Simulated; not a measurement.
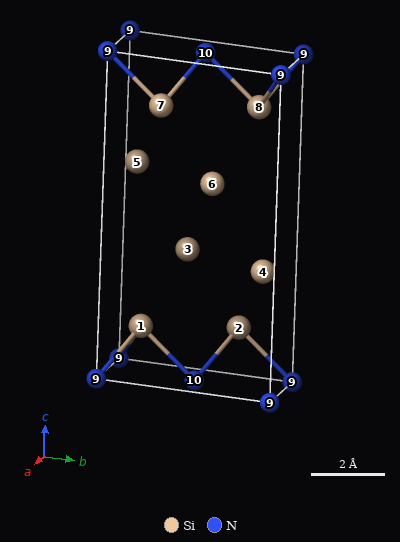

Figure 1. The input geometry (ball-and-stick view of the cell of the calculation, seen slightly off an axis; atoms are numbered from 1 in the order of the input).

# Single-point calculation, with input and output: Si4N

- system: Si4N (R-3m, 10 atoms in the cell)
- method: DFT PBE, scalar-relativistic, plane waves, PAW, no spin polarisation

The structure was made by a generator, so it may or may not be a known phase. Figures and captions count atoms from 1; the log counts them from 0 in places.

## Input
```yaml
crystal:
  lattice:
    - [1.4175226314, 2.4552212185, 0.0]
    - [-4.2525678942, 2.4552212185, 0.0]
    - [0.0, -1.6368141457, 8.8878270789]
  atoms:
    - { symbol: Si, position: [0.5741768646, 0.1913922882, 0.1483537292] }
    - { symbol: Si, position: [0.0741768646, 0.6913922882, 0.1483537292] }
    - { symbol: Si, position: [0.1863712028, 0.3954570676, 0.3727424056] }
    - { symbol: Si, position: [0.6863712028, 0.8954570676, 0.3727424056] }
    - { symbol: Si, position: [0.3136287972, 0.1045429324, 0.6272575944] }
    - { symbol: Si, position: [0.8136287972, 0.6045429324, 0.6272575944] }
    - { symbol: Si, position: [0.9258231354, 0.3086077118, 0.8516462708] }
    - { symbol: Si, position: [0.4258231354, 0.8086077118, 0.8516462708] }
    - { symbol: "N", position: [0.0, 0.0, 0.0] }
    - { symbol: "N", position: [0.5, 0.5, 0.0] }
basis:
  ecutwfc: 420
kpoints:
  mp_grid: { grid: [8, 4, 8] }
hamiltonian:
  xc: pbe
scf:
  occupations: { method: gaussian, width: 0.2 }
  lower_state_search: "off"
output:
  forces: true
  stress: true
  eigenvalues: true
```

Hardware: 1 thread of Intel Xeon @ 2.70GHz, 189 GiB of memory available, shared host.

Run as:
```bash
dft run input.yaml --threads 1 --pin off --max-ram 2560MiB --backend cpu --events-out ev --progress --plain --runs-dir out
```

## Log
```
Engine: dft, x86_64-unknown-linux-gnu
Pseudopotentials: kind: paw
Pseudopotential: Si, paw, valence charge 4, recommended cutoff 420 eV (normal), Si.paw
Pseudopotential: N, paw, valence charge 5, recommended cutoff 420 eV (normal), N.paw
Functional definition: PBE
  parameter kappa = 0.804
  parameter beta = 0.06672455060314922
  exchange = pbe_x(kappa = kappa, mu = beta*pi^2/3)
  correlation = pbe_c(beta = beta)
Crystal: 10 atoms, lattice volume = 123.730 Å³
Basis set: ecut = 420 eV, 2431 PW (Γ), exchange–correlation on 40×72×128 points (8 copies of the dense FFT grid, shifted against one another)
Bands: 31, of which v1, the nominal top of the filled ones, is band 21 counted from 1 (20 counted from 0)
Symmetry: 8 space group operations
Space group: R-3m (ITA 166), of the structure as read, at distance tolerance 5.0e-5 Å
k-points: 78 of 256
Non-local potential: Si, projectors of the file, l = 0: 2, l = 1: 2, l = 2: 2
Non-local potential: N, projectors of the file, l = 0: 2, l = 1: 2, l = 2: 1
PAW form: soft (Blöchl's): semilocal exchange-correlation on the pseudo side does not see the compensation charge
PAW one-centre angular grid: Si, 110 points (default); XC on 64 Gauss nodes
PAW one-centre angular grid: N, 110 points (default); XC on 64 Gauss nodes
Initial density: superposition of atomic densities (neutral atoms: chi_scale 0, normalization atom), corrected by the library's trained network
Initial wavefunctions: pseudopotential atomic-orbital guess
Functional: x = pbe(κ = 0.804, μ = 0.2195149727645171), c = pbe(β = 0.06672455060314922)
SCF iter   1: F=—  HF=-5849.536486 eV  |F-HF|=—  |Δ(HF+E_count)|=         —  Δρ=4.69e-3  dr2=4.78e-2  ethr=1.77e-3  ⟨swp⟩=7.9  Hψ=13044  notcnv=0
preconditioner: auto → Kerker (q_TF=auto, 2.279 Å⁻¹)  [metal: Δε(μ)=0.057 eV  Ē_g=9.646 eV  σ=0.200 eV  W_gap=0.16  n_scr=20 (ndim 8)  ℏωp=21.6 eV  f_vac=0.000  D(μ)=2.85/eV (n_scr^D=14)]
SCF iter   2: F=—  HF=-5849.532888 eV  |F-HF|=—  |Δ(HF+E_count)|=   3.60e-3  Δρ=2.57e-3  dr2=1.26e-2  ethr=1.14e-4  ⟨swp⟩=1.0  Hψ=3042  notcnv=0  defer=1
SCF iter   3: F=—  HF=-5849.531483 eV  |F-HF|=—  |Δ(HF+E_count)|=   1.41e-3  Δρ=7.75e-4  dr2=1.43e-3  ethr=3.00e-5  ⟨swp⟩=2.3  Hψ=3294  notcnv=0  defer=1
SCF iter   4: F=—  HF=-5849.531258 eV  |F-HF|=—  |Δ(HF+E_count)|=   2.24e-4  Δρ=1.77e-4  dr2=3.75e-5  ethr=3.42e-6  ⟨swp⟩=2.3  Hψ=3394  notcnv=0  defer=1
SCF iter   5: F=—  HF=-5849.531326 eV  |F-HF|=—  |Δ(HF+E_count)|=   6.70e-5  Δρ=3.46e-5  dr2=1.93e-6  ethr=8.94e-8  ⟨swp⟩=2.5  Hψ=3796  notcnv=0  defer=1
SCF iter   6: F=—  HF=-5849.531325 eV  |F-HF|=—  |Δ(HF+E_count)|=   2.39e-7  Δρ=8.99e-6  dr2=1.91e-7  ethr=4.61e-9  ⟨swp⟩=2.5  Hψ=3681  notcnv=0  defer=1
SCF iter   7: F=-5849.531325 eV  HF=-5849.531325 eV  |F-HF|=5.06e-9  |Δ(HF+E_count)|=   3.19e-8  Δρ=1.33e-6  dr2=5.98e-9  ethr=2.38e-10  ⟨swp⟩=9.7  Hψ=10499  notcnv=0
SCF 1 converged in 7 iterations: F = -5849.531325 eV  dr2 = 5.98e-9
  greatest PAW one-centre occupation: 0.805 electrons in one spin orbital (limit 2), on the N atom at site 9 (counted from 0), in its partial waves of l = 0
```

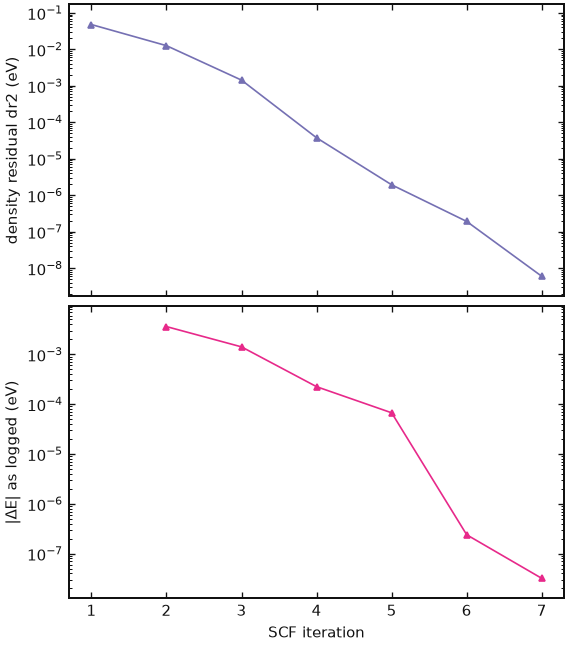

Figure 2. Convergence of the self-consistent field: density residual dr2 and size of the energy change against the SCF iteration. The residual falls at every step.

```
SCF converged after 7 iterations
Free energy (F): -5849.531325 eV
Harris-Foulkes:  -5849.531325 eV  (|F-HF|=5.06e-9)
Internal energy: -5849.474957 eV  (E = F + TS)
E sigma→0 (E₀):  -5849.503141 eV
Entropy (-TS):   -0.056369 eV (-5.637 meV/atom)
Fermi energy:    11.655949 eV
--- Per-component energies (eV) ---
  E_band       = 190.506644
  E_kinetic    = 593.958757
  E_local      = -738.435232  (includes V_loc(G=0)·N_el)
  E_nonlocal   = 292.798724
  E_hartree    = 316.348538
  E_xc         = -570.618616
  E_vxc        = -538.689460  (∫ρ·V_xc dr)
  E_paw        = -4350.189296  (= ΣΔE_a)
  E_vpaw       = -51.825701  (= ΣTr[D̂ρ^β])
  E_aug_tail   = 0.000243  (compensation charges beyond the density's cutoff)
  E_ewald      = -1393.338073
  E_smearing   = -0.056369  (= −TS)
  E_closure    = -0.000000  (closes the sum)
  Σ components = -5849.531325   (vs F -5849.531325, Δ=0.00e0)
--- Forces (eV/Å), atoms counted from 1 ---
  atom   1  Si     0.02264642    -0.01307492    -0.02179467
  atom   2  Si     0.02264642    -0.01307492    -0.02179467
  atom   3  Si    -0.00725326     0.00418767     0.04345402
  atom   4  Si    -0.00725326     0.00418767     0.04345402
  atom   5  Si     0.00725326    -0.00418767    -0.04345402
  atom   6  Si     0.00725326    -0.00418767    -0.04345402
  atom   7  Si    -0.02264642     0.01307492     0.02179467
  atom   8  Si    -0.02264642     0.01307492     0.02179467
  atom   9  N     -0.00000000     0.00000000     0.00000000
  atom  10  N     -0.00000000     0.00000000     0.00000000
  max |Σ_I F_I| component: 6.94e-18 eV/Å
--- Stress (GPa, compression-positive) ---
        1.261616      -1.011420      -0.374977
       -1.011420       0.093729       0.216493
       -0.374977       0.216493      -0.527908
  P = ⅓ Tr σ = 0.2758 GPa (2.758 kbar)
--- Band table (eV; the first three rows and the last of 78) ---
  k-point 0: bands = ["-7.8124", "-4.9730", "-2.1786", "-1.9467", "0.4821", "2.4286", "2.8075", "2.9819", "3.3736", "4.1968", "4.4549", "6.7317", "6.8778", "7.7134", "8.5577", "8.5577", "9.2988", "9.6928", "9.9519", "10.9279", "13.3609", "13.7495", "13.9680", "15.1721", "15.2268", "15.6802", "16.7308", "16.7352", "17.4989", "17.5086", "17.6211"]
  k-point 1: bands = ["-7.8121", "-4.9730", "-2.3587", "-1.6973", "0.4833", "1.8324", "2.9364", "3.4278", "3.4528", "4.0456", "4.7080", "6.4320", "6.8777", "8.0546", "8.5576", "8.5577", "8.8164", "9.1183", "10.4811", "11.4891", "12.9156", "13.7811", "14.2104", "15.0516", "15.2313", "15.5572", "16.4866", "16.9015", "17.4634", "17.6735", "17.6760"]
  k-point 2: bands = ["-7.8114", "-4.9730", "-2.5491", "-1.3031", "0.4862", "1.1399", "2.8672", "3.4401", "4.0328", "4.2928", "5.0856", "5.9510", "6.8777", "8.1660", "8.1901", "8.5576", "8.5577", "8.6773", "11.2633", "12.2196", "12.3738", "13.8749", "14.1417", "14.7905", "15.2195", "15.3676", "16.2348", "17.3102", "17.6649", "17.6672", "17.7652"]
  k-point 77: bands = ["-4.9732", "-4.9732", "0.4871", "0.4871", "2.8658", "2.8658", "3.4430", "3.4430", "4.0330", "4.0330", "5.0844", "5.0844", "5.9498", "5.9498", "6.8777", "6.8777", "8.1657", "8.1657", "8.6766", "8.6766", "11.2627", "11.2627", "12.2191", "12.2191", "13.8756", "13.8756", "14.1415", "14.1415", "14.7913", "14.7913", "15.3672"]
```

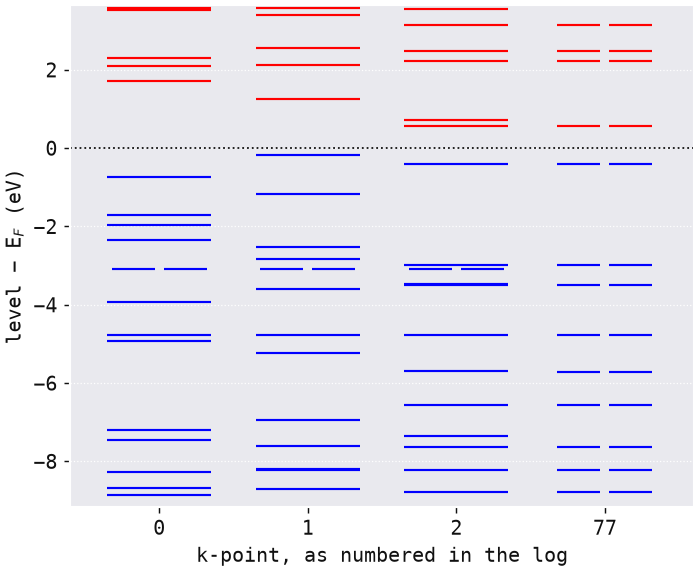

Figure 3. Kohn–Sham levels near the Fermi level (dotted) at the few k-points that the log prints; levels within 0.02 eV of each other stand side by side. The system is metallic on the full mesh.

## Summary

```json
{"quantity": "outcome", "value": "converged"}
{"quantity": "space group (tolerance 0.01 Å)", "value": "R-3m (166)"}
{"quantity": "electrons treated", "value": "42"}
{"quantity": "free energy", "value": "−5849.5313 eV"}
{"quantity": "Fermi energy", "value": "11.656 eV"}
{"quantity": "gap on the k-point mesh", "value": "none (metallic)"}
{"quantity": "pressure", "value": "0.28 GPa"}
{"quantity": "largest force (length of the vector)", "value": "0.044 eV/Å"}
{"quantity": "wall time", "value": "23 s"}
{"quantity": "peak memory", "value": "0.52 GiB"}
```
